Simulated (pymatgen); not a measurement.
# Mn₃GaC: X-ray and neutron lines compared

Mn₃GaC in the cubic space group Pm3̄m; a = 3.896 Å. The two patterns below are simulations from the same structure, for Mo Kα radiation (0.7107 Å) and neutrons of 1.1545 Å (without magnetic scattering). The axis Q = 4π sin θ/λ doesn’t depend on the wavelength, so lines of the same planes stand at the same place.

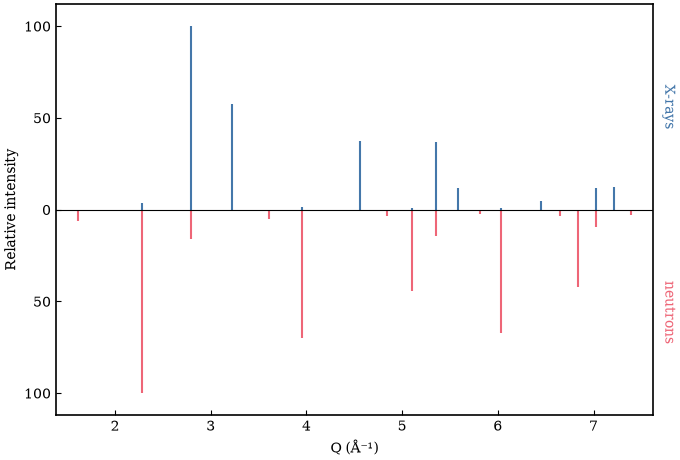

In the range that both cover, (111) (d = 2.249 Å) is the strongest line with X-rays and (110) (d = 2.755 Å) with neutrons. (110) goes from 4 % with X-rays to 100 % with neutrons. (111) goes from 100 % with X-rays to 16 % with neutrons. X-rays scatter from electrons, so Ga with 31 of them outweighs C with 6, and the atoms' scattering falls off towards high Q. Neutrons scatter from nuclei, without such a fall-off, and with scattering lengths that have nothing to do with the number of electrons: 7.3 fm for Ga, −3.7 fm for Mn and 6.6 fm for C. The negative sign of Mn means a phase opposite to that of the other nuclei. Both patterns are scaled to their strongest line in the range shown; lines under about 0.5 % are missing.

What the underlying runs cost (pymatgen, Mn3GaC), all on 1 thread of Arm Neoverse V1, shared host:

| run | wall time |
| --- | --- |
| X-ray powder pattern | 1.5 s |
| neutron powder pattern | 1.6 s |
